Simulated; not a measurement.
**Geometry relaxation, with input and output: AlRu**

System: AlRu (Pm-3m, 2 atoms in the cell).
Method: DFT LDA, scalar-relativistic, plane waves, PAW, no spin polarisation.

The structure derives from an entry of the Crystallography Open Database. Figures and captions count atoms from 1; the log counts them from 0 in places.

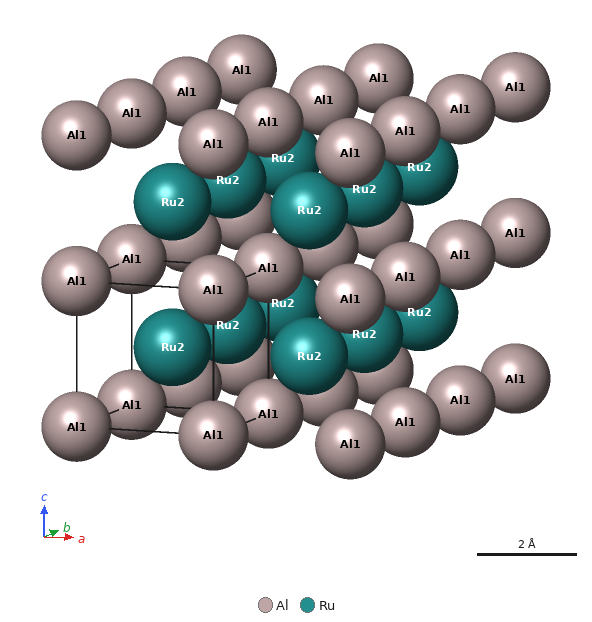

Fig. 1: The input geometry (spheres-only view of the cell of the calculation, repeated 2 × 3 × 2, seen slightly off an axis; atoms are numbered from 1 in the order of the input).

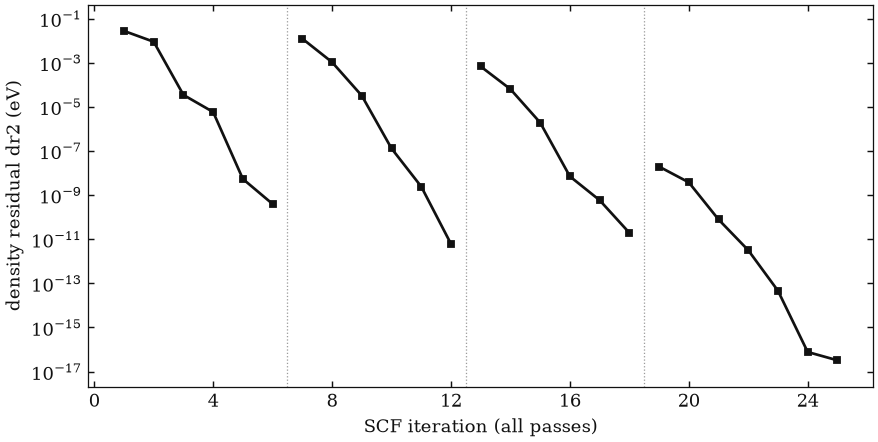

Fig. 2: Convergence of the self-consistent field: density residual dr2 against the SCF iteration. The dotted lines part the SCF passes of the relaxation: geometry steps, rejected trials and re-solves on a re-selected basis. The passes take 6, 6, 6 and 7 iterations.

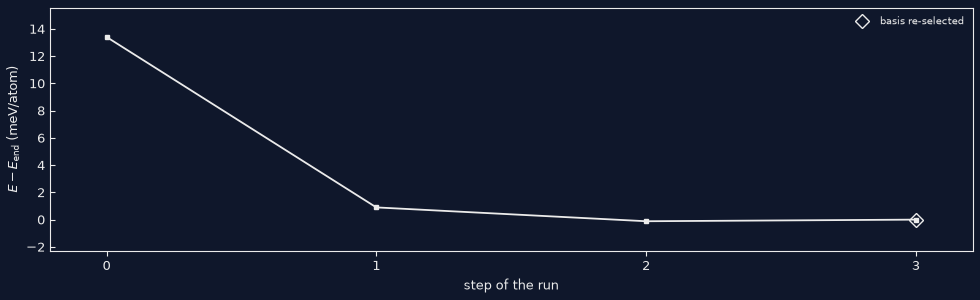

Fig. 3: Progress of the relaxation, step by step (the first geometry is step 0 here and step 1 in the log).

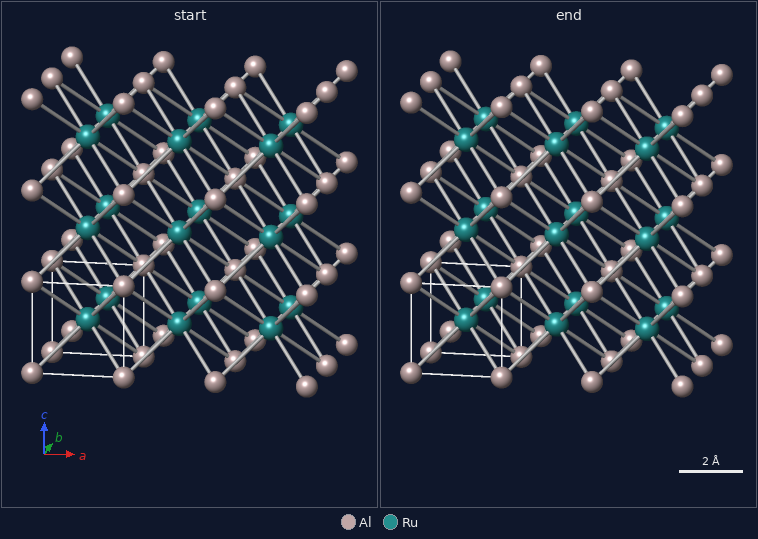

Fig. 4: Before (left) and after (right) the relaxation, at one scale (ball-and-stick view of the cell of the calculation, repeated 3 × 2 × 3, seen slightly off an axis). No atom moves by more than 0.005 Å relative to the cell. The volume changes by −3.7 %, with a = b = c 2.992 → 2.954 Å (−1.2 %). Among the contacts that change: Al1–Ru2 2.591 → 2.558 Å. The space group stays Pm-3m (No. 221). The energy falls by 13.5 meV per atom in 2 geometry steps. All forces vanish by symmetry, so only the cell relaxes. Pressure: −8.22 GPa at the start and −0.18 GPa at the end. A last SCF at the same geometry on a re-selected plane-wave basis shifts the energy by +0.1 meV per atom. (Atoms are counted from 1 in the order of the input.)

These pictures come from the run below.

The input
```yaml
crystal:
  lattice:
    - [2.9916, 0.0, 0.0]
    - [0.0, 2.9916, 0.0]
    - [0.0, 0.0, 2.9916]
  atoms:
    - { symbol: Al, position: [0.0, 0.0, 0.0] }
    - { symbol: Ru, position: [0.5, 0.5, 0.5] }
basis:
  ecutwfc: 420
kpoints:
  mp_grid: { grid: [6, 6, 6] }
hamiltonian:
  xc: lda
scf:
  occupations: { method: gaussian, width: 0.1 }
output:
  forces: true
  stress: true
  eigenvalues: true
relax:
  adjacent_minimum: "off"
  f_tol: 0.05
  max_steps: 80
  cell: { stress_tol: 0.5 }
```

Launched with:
```bash
dft run input.yaml --threads 2 --pin off --max-ram 5120MiB --backend cpu --events-out ev --progress --plain --runs-dir out
```

Log
```
Engine: dft, x86_64-unknown-linux-gnu
Pseudopotentials: kind: paw
Pseudopotential: Al, paw, valence charge 3, recommended cutoff 420 eV (normal), Al.paw
Pseudopotential: Ru, paw, valence charge 16, recommended cutoff 420 eV (normal), Ru.paw
Functional definition: SPW92
  exchange = slater_x
  correlation = pw_c
Crystal: 2 atoms, lattice volume = 26.774 Å³
Basis set: ecut = 420 eV, 485 PW (Γ)
Bands: 14, of which v1, the nominal top of the filled ones, is band 10 counted from 1 (9 counted from 0)
Symmetry: 48 space group operations
Space group: Pm-3m (ITA 221), of the structure as read, at distance tolerance 3.0e-5 Å
k-points: 20 of 216
Non-local potential: Al, projectors of the file, l = 0: 2, l = 1: 2, l = 2: 1
Non-local potential: Ru, projectors of the file, l = 0: 3, l = 1: 2, l = 2: 2, l = 3: 1
PAW form: soft (Blöchl's): semilocal exchange-correlation on the pseudo side does not see the compensation charge
PAW frozen core: Al, regenerated for the run's functional, and the local potential with it (the file was generated under x = pbe(κ = 0.804, μ = 0.2195149727645171), c = pbe(β = 0.06672455060314922))
PAW frozen core: Ru, regenerated for the run's functional, and the local potential with it (the file was generated under x = pbe(κ = 0.804, μ = 0.2195149727645171), c = pbe(β = 0.06672455060314922))
PAW one-centre angular grid: Al, 110 points (default); XC on 64 Gauss nodes
PAW one-centre angular grid: Ru, 590 points (default); XC on 64 Gauss nodes
Initial density: superposition of atomic densities (neutral atoms: chi_scale 0, normalization atom), corrected by the library's trained network
Initial wavefunctions: pseudopotential atomic-orbital guess
Functional: x = slater, c = lda
SCF iter   1: F=—  HF=-6272.449384 eV  |F-HF|=—  |Δ(HF+E_count)|=         —  Δρ=1.45e-2  dr2=2.73e-2  ethr=1.77e-3  ⟨swp⟩=5.0  Hψ=1540  notcnv=0
preconditioner: auto → none  [metal: Δε(μ)=0.065 eV  Ē_g=8.817 eV  σ=0.100 eV  W_gap=0.34  n_scr=6 (ndim 8)  ℏωp=23.8 eV  f_vac=0.000  D(μ)=2.16/eV (n_scr^D=26)  sad-step TF]
SCF iter   2: F=—  HF=-6272.444830 eV  |F-HF|=—  |Δ(HF+E_count)|=   4.55e-3  Δρ=7.69e-3  dr2=8.84e-3  ethr=1.44e-4  ⟨swp⟩=1.1  Hψ=442  notcnv=0
SCF iter   3: F=—  HF=-6272.442619 eV  |F-HF|=—  |Δ(HF+E_count)|=   2.21e-3  Δρ=5.76e-4  dr2=3.44e-5  ethr=4.65e-5  ⟨swp⟩=2.2  Hψ=396  notcnv=0
SCF iter   4: F=—  HF=-6272.442625 eV  |F-HF|=—  |Δ(HF+E_count)|=   6.53e-6  Δρ=1.59e-4  dr2=5.78e-6  ethr=1.81e-7  ⟨swp⟩=2.1  Hψ=419  notcnv=0
iter 5 did not close the SCF: its close was put off for the readings that it lacked (scf_convergence_deferred on its scf_iter line)
SCF iter   5: F=-6272.442624 eV  HF=-6272.442624 eV  |F-HF|=1.29e-9  |Δ(HF+E_count)|=   1.09e-6  Δρ=9.26e-6  dr2=5.34e-9  ethr=3.04e-8  ⟨swp⟩=2.8  Hψ=433  notcnv=0
SCF iter   6: F=-6272.442624 eV  HF=-6272.442624 eV  |F-HF|=2.00e-10  |Δ(HF+E_count)|=   2.23e-9  Δρ=2.58e-6  dr2=3.92e-10  ethr=2.81e-11  ⟨swp⟩=3.0  Hψ=897  notcnv=0
SCF 1 converged in 6 iterations: F = -6272.442624 eV  dr2 = 3.92e-10
  greatest PAW one-centre occupation: 1.000 electrons in one spin orbital (limit 2), on the Ru atom at site 1 (counted from 0), in its partial waves of l = 0
relax step   1: F+E_penalty+E_count = -6272.44262411 eV  Δ(F+E_penalty+E_count) = +0.000e0 eV  max|allowed force component| = 8.809e-30 eV/Å  Δτ_max = 0.0000 Å  P = -8.219 GPa  Ω = 26.774 Å³  (6 SCF iters, dr2 threshold 1.00e-7 eV, accepted)
Crystal: 2 atoms, lattice volume = 25.493 Å³
Initial density: handed on by an earlier stage of this run
Initial wavefunctions: those handed on with the density
iter 1 solved again at ethr=6.44e-5 eV; its pass at ethr=3.10e-3 eV (dr2=1.22e-2 eV) is discarded
SCF iter   1: F=—  HF=-6272.470961 eV  |F-HF|=—  |Δ(HF+E_count)|=         —  Δρ=5.93e-3  dr2=1.22e-2  ethr=6.44e-5  ⟨swp⟩=1.0  Hψ=1717  notcnv=0
preconditioner: auto → none  [metal: Δε(μ)=0.071 eV  Ē_g=9.224 eV  σ=0.100 eV  W_gap=0.36  n_scr=6 (ndim 8)  ℏωp=24.4 eV  f_vac=0.000  D(μ)=2.23/eV (n_scr^D=26)]
SCF iter   2: F=—  HF=-6272.468036 eV  |F-HF|=—  |Δ(HF+E_count)|=   2.92e-3  Δρ=1.98e-3  dr2=1.05e-3  ethr=6.42e-5  ⟨swp⟩=2.0  Hψ=352  notcnv=0
SCF iter   3: F=—  HF=-6272.467660 eV  |F-HF|=—  |Δ(HF+E_count)|=   3.76e-4  Δρ=3.58e-4  dr2=3.18e-5  ethr=5.51e-6  ⟨swp⟩=2.0  Hψ=420  notcnv=0
SCF iter   4: F=—  HF=-6272.467647 eV  |F-HF|=—  |Δ(HF+E_count)|=   1.31e-5  Δρ=4.09e-5  dr2=1.29e-7  ethr=1.67e-7  ⟨swp⟩=2.5  Hψ=408  notcnv=0
iter 5 did not close the SCF: its close was put off for the readings that it lacked (scf_convergence_deferred on its scf_iter line)
SCF iter   5: F=-6272.467647 eV  HF=-6272.467647 eV  |F-HF|=2.08e-9  |Δ(HF+E_count)|=   7.44e-8  Δρ=3.88e-6  dr2=2.41e-9  ethr=6.77e-10  ⟨swp⟩=2.2  Hψ=429  notcnv=0
SCF iter   6: F=-6272.467647 eV  HF=-6272.467647 eV  |F-HF|=4.55e-12  |Δ(HF+E_count)|=  2.90e-10  Δρ=4.49e-7  dr2=6.10e-12  ethr=1.27e-11  ⟨swp⟩=1.1  Hψ=824  notcnv=0
SCF 2 converged in 6 iterations: F = -6272.467647 eV  dr2 = 6.10e-12
relax step   2: F+E_penalty+E_count = -6272.46764721 eV  Δ(F+E_penalty+E_count) = -2.502e-2 eV  max|allowed force component| = 1.578e-30 eV/Å  Δτ_max = 0.0000 Å  P = +2.529 GPa  Ω = 25.493 Å³  energy of the carried Pulay correction = +3.692e-4 eV  (6 SCF iters, dr2 threshold 2.00e-7 eV, accepted)
Crystal: 2 atoms, lattice volume = 25.783 Å³
iter 1 solved again at ethr=3.37e-6 eV; its pass at ethr=3.10e-3 eV (dr2=6.41e-4 eV) is discarded
SCF iter   1: F=—  HF=-6272.469857 eV  |F-HF|=—  |Δ(HF+E_count)|=         —  Δρ=1.38e-3  dr2=6.70e-4  ethr=3.37e-6  ⟨swp⟩=2.1  Hψ=1675  notcnv=0
preconditioner: auto → none  [metal: Δε(μ)=0.070 eV  Ē_g=9.148 eV  σ=0.100 eV  W_gap=0.34  n_scr=6 (ndim 8)  ℏωp=24.3 eV  f_vac=0.000  D(μ)=2.42/eV (n_scr^D=26)]
SCF iter   2: F=—  HF=-6272.469702 eV  |F-HF|=—  |Δ(HF+E_count)|=   1.55e-4  Δρ=4.72e-4  dr2=6.28e-5  ethr=3.37e-6  ⟨swp⟩=1.9  Hψ=340  notcnv=0
SCF iter   3: F=—  HF=-6272.469680 eV  |F-HF|=—  |Δ(HF+E_count)|=   2.23e-5  Δρ=8.38e-5  dr2=1.92e-6  ethr=3.31e-7  ⟨swp⟩=1.9  Hψ=334  notcnv=0
iter 4 did not close the SCF: its close was put off for the readings that it lacked (scf_convergence_deferred on its scf_iter line)
SCF iter   4: F=-6272.469679 eV  HF=-6272.469679 eV  |F-HF|=2.55e-9  |Δ(HF+E_count)|=   4.77e-7  Δρ=1.02e-5  dr2=6.99e-9  ethr=1.01e-8  ⟨swp⟩=2.4  Hψ=375  notcnv=0
iter 5 did not close the SCF: its close was put off for the readings that it lacked (scf_convergence_deferred on its scf_iter line)
SCF iter   5: F=-6272.469679 eV  HF=-6272.469679 eV  |F-HF|=5.32e-10  |Δ(HF+E_count)|=   4.02e-9  Δρ=1.79e-6  dr2=5.83e-10  ethr=3.68e-11  ⟨swp⟩=2.2  Hψ=447  notcnv=0
SCF iter   6: F=-6272.469679 eV  HF=-6272.469679 eV  |F-HF|=1.55e-11  |Δ(HF+E_count)|=  1.33e-10  Δρ=4.63e-7  dr2=1.94e-11  ethr=3.07e-12  ⟨swp⟩=1.1  Hψ=719  notcnv=0
SCF 3 converged in 6 iterations: F = -6272.469679 eV  dr2 = 1.94e-11
relax step   3: F+E_penalty+E_count = -6272.46967919 eV  Δ(F+E_penalty+E_count) = -2.032e-3 eV  max|allowed force component| = 2.662e-30 eV/Å  Δτ_max = 0.0000 Å  P = -0.164 GPa  Ω = 25.783 Å³  energy of the carried Pulay correction = +2.839e-4 eV  (6 SCF iters, dr2 threshold 2.00e-7 eV, accepted)
Initial wavefunctions: pseudopotential atomic-orbital guess (no wavefunctions were taken with the density)
iter 1 solved again at ethr=9.83e-9 eV; its pass at ethr=3.10e-3 eV (dr2=1.87e-6 eV) is discarded
SCF iter   1: F=—  HF=-6272.469442 eV  |F-HF|=—  |Δ(HF+E_count)|=         —  Δρ=2.62e-5  dr2=1.94e-8  ethr=9.83e-9  ⟨swp⟩=3.0  Hψ=2277  notcnv=0
preconditioner: auto → none  [metal: Δε(μ)=0.070 eV  Ē_g=9.144 eV  σ=0.100 eV  W_gap=0.35  n_scr=6 (ndim 8)  ℏωp=24.3 eV  f_vac=0.000  D(μ)=2.39/eV (n_scr^D=26)]
SCF iter   2: F=—  HF=-6272.469442 eV  |F-HF|=—  |Δ(HF+E_count)|=   4.16e-8  Δρ=1.30e-5  dr2=3.75e-9  ethr=1.02e-10  ⟨swp⟩=2.6  Hψ=430  notcnv=0
iter 3 did not close the SCF: its close was put off for the readings that it lacked (scf_convergence_deferred on its scf_iter line)
SCF iter   3: F=-6272.469442 eV  HF=-6272.469442 eV  |F-HF|=6.73e-11  |Δ(HF+E_count)|=   1.43e-8  Δρ=1.19e-6  dr2=7.80e-11  ethr=1.97e-11  ⟨swp⟩=2.2  Hψ=378  notcnv=0
iter 4 did not close the SCF: its close was put off for the readings that it lacked (scf_convergence_deferred on its scf_iter line)
SCF iter   4: F=-6272.469442 eV  HF=-6272.469442 eV  |F-HF|=0.00e0  |Δ(HF+E_count)|=  1.02e-10  Δρ=1.41e-7  dr2=3.15e-12  ethr=1.00e-12  ⟨swp⟩=2.2  Hψ=448  notcnv=0
iter 5 did not close the SCF: its close was put off for the readings that it lacked (scf_convergence_deferred on its scf_iter line)
SCF iter   5: F=-6272.469442 eV  HF=-6272.469442 eV  |F-HF|=1.82e-12  |Δ(HF+E_count)|=    0.00e0  Δρ=1.58e-8  dr2=4.57e-14  ethr=1.00e-12  ⟨swp⟩=1.0  Hψ=280  notcnv=0
iter 6 did not close the SCF: its close was put off for the readings that it lacked (scf_convergence_deferred on its scf_iter line)
SCF iter   6: F=-6272.469442 eV  HF=-6272.469442 eV  |F-HF|=1.82e-12  |Δ(HF+E_count)|=  9.09e-13  Δρ=9.15e-10  dr2=7.67e-17  ethr=1.00e-12  ⟨swp⟩=1.0  Hψ=280  notcnv=0
SCF iter   7: F=-6272.469442 eV  HF=-6272.469442 eV  |F-HF|=9.09e-13  |Δ(HF+E_count)|=  1.82e-12  Δρ=4.65e-10  dr2=3.23e-17  ethr=1.00e-12  ⟨swp⟩=1.2  Hψ=674  notcnv=0
SCF 4 converged in 7 iterations: F = -6272.469442 eV  dr2 = 3.23e-17
relax step   4: F+E_penalty+E_count = -6272.46944184 eV  Δ(F+E_penalty+E_count) = +2.374e-4 eV  max|allowed force component| = 5.588e-30 eV/Å  Δτ_max = 0.0000 Å  P = -0.178 GPa  Ω = 25.783 Å³  stress off target by 1.78e-1 GPa  SCF on the basis re-selected at this cell (its energy is not comparable with the rows above)  (7 SCF iters)
basis re-selected at this cell: Δ(F+E_penalty+E_count) = +2.374e-4 eV, ΔP = -0.015 GPa vs the last step (what re-selecting the basis moved, of the pressure what is left beyond the Pulay correction that the steps carried, after the strain that the cell walked since its last selection, with what the two solves' SCF thresholds leave and, on support functions, any second-order correction that the steps lacked; it is no measure of the basis error at this ecutwfc). This SCF's stress stands 1.78e-1 GPa from its target on what of the cell is left free (relax.cell.stress_tol is 5.00e-1 GPa) and its largest allowed force component is 5.59e-30 eV/Å (relax.f_tol is 5.00e-2 eV/Å): within both
SCF converged after 7 iterations
Free energy (F): -6272.469442 eV
Harris-Foulkes:  -6272.469442 eV  (|F-HF|=9.09e-13)
Internal energy: -6272.457505 eV  (E = F + TS)
E sigma→0 (E₀):  -6272.463474 eV
Entropy (-TS):   -0.011936 eV (-5.968 meV/atom)
Fermi energy:    16.432786 eV
--- Per-component energies (eV) ---
  E_band       = -111.886781
  E_kinetic    = 545.102987
  E_local      = -1767.364242  (includes V_loc(G=0)·N_el)
  E_nonlocal   = 360.848110
  E_hartree    = 625.776335
  E_xc         = -231.488858
  E_vxc        = -271.573177  (∫ρ·V_xc dr)
  E_paw        = -3785.908409  (= ΣΔE_a)
  E_vpaw       = -230.452895  (= ΣTr[D̂ρ^β])
  E_aug_tail   = -0.000234  (compensation charges beyond the density's cutoff)
  E_ewald      = -2020.050597
  E_core_change = 0.627401  (= ΣΔE_core)
  E_smearing   = -0.011936  (= −TS)
  E_closure    = 0.000000  (closes the sum)
  Σ components = -6272.469442   (vs F -6272.469442, Δ=0.00e0)
--- Forces (eV/Å), atoms counted from 1 ---
  atom   1  Al     0.00000000     0.00000000    -0.00000000
  atom   2  Ru     0.00000000     0.00000000     0.00000000
  max |Σ_I F_I| component: 1.20e-29 eV/Å
--- Stress (GPa, compression-positive) ---
       -0.178305       0.000000       0.000000
        0.000000      -0.178305       0.000000
        0.000000       0.000000      -0.178305
  P = ⅓ Tr σ = -0.1783 GPa (-1.783 kbar)
--- Band table (eV; the first three rows and the last of 20) ---
  k-point 0: bands = ["-55.1161", "-25.1144", "-25.1144", "-25.1144", "6.6937", "12.7883", "12.7883", "16.7541", "16.7541", "16.7541", "22.7770", "22.7770", "22.7770", "27.7791"]
  k-point 1: bands = ["-55.1114", "-25.1758", "-25.1093", "-25.1093", "7.2346", "12.9444", "12.9749", "16.1555", "16.1555", "16.8207", "20.9058", "23.7768", "23.7768", "26.6502"]
  k-point 2: bands = ["-55.1019", "-25.2971", "-25.0990", "-25.0990", "8.7193", "12.5843", "13.3907", "15.2477", "15.2477", "16.9580", "19.1571", "24.8229", "25.8862", "25.8862"]
  k-point 19: bands = ["-55.0605", "-25.2995", "-25.2995", "-25.2995", "11.7344", "11.7344", "11.7344", "18.2892", "18.2892", "19.2757", "20.7869", "20.7869", "20.7869", "25.4872"]
--- Relaxed structure (3 steps of the walk, 3 accepted, 1 SCFs on fresh bases) ---
  F+E_penalty+E_count = -6272.46944184 eV   max|allowed force component| = 5.588e-30 eV/Å   (the final SCF, on the basis selected at the relaxed cell)
  cell:  # Å, volume = 25.7832 Å³
    - [2.9542402630623616, 1.5246945393065618e-33, -3.209883240645393e-34]
    - [7.543225615516673e-34, 2.9542402630623616, 6.419766481290786e-35]
    - [-3.209883240645393e-34, 6.419766481290786e-35, 2.9542402630623616]
  atoms:
    - { symbol: Al, position: [-1.201721229282939e-33, 7.725350759676035e-34, -4.2918615331533454e-35] }
    - { symbol: Ru, position: [0.5, 0.5, 0.5] }
```

Trajectory as extended XYZ (Å, eV, eV/Å), 4 frames, from step=1 to step=4
```
2
Lattice="2.9916 0.0000 0.0000 0.0000 2.9916 0.0000 0.0000 0.0000 2.9916" Properties=species:S:1:pos:R:3:forces:R:3 step=1 energy=-6272.44262 pressure_GPa=-8.22
Al    0.0000    0.0000    0.0000    0.0000   0.0000   0.0000
Ru    1.4958    1.4958    1.4958    0.0000   0.0000   0.0000
2
Lattice="2.9431 0.0000 0.0000 0.0000 2.9431 0.0000 0.0000 0.0000 2.9431" Properties=species:S:1:pos:R:3:forces:R:3 step=2 energy=-6272.46765 pressure_GPa=2.53
Al    0.0000    0.0000    0.0000    0.0000   0.0000   0.0000
Ru    1.4716    1.4716    1.4716    0.0000   0.0000   0.0000
2
Lattice="2.9542 0.0000 0.0000 0.0000 2.9542 0.0000 0.0000 0.0000 2.9542" Properties=species:S:1:pos:R:3:forces:R:3 step=3 energy=-6272.46968 pressure_GPa=-0.16
Al    0.0000    0.0000    0.0000    0.0000   0.0000   0.0000
Ru    1.4771    1.4771    1.4771    0.0000   0.0000   0.0000
2
Lattice="2.9542 0.0000 0.0000 0.0000 2.9542 0.0000 0.0000 0.0000 2.9542" Properties=species:S:1:pos:R:3:forces:R:3 step=4 energy=-6272.46944 pressure_GPa=-0.18
Al    0.0000    0.0000    0.0000    0.0000   0.0000   0.0000
Ru    1.4771    1.4771    1.4771    0.0000   0.0000   0.0000
```

Summary

```csv
quantity,value
outcome,converged
space group (tolerance 0.01 Å),Pm-3m (221)
electrons treated,19
free energy,−6272.4694 eV
Fermi energy,16.433 eV
gap on the k-point mesh,none (metallic)
pressure,−0.18 GPa
final volume,25.78 Å³
largest force (length of the vector) at the end,under 0.001 eV/Å
final cell,"a = 2.954 Å, b = 2.954 Å, c = 2.954 Å, α = 90.00°, β = 90.00°, γ = 90.00°"
hardware,"2 threads of Intel Xeon @ 2.50GHz (Skylake/Cascade Lake), 32 GiB of memory available, shared host"
wall time,1.9 s (CPU time 3.1 s)
peak memory,0.35 GiB
```
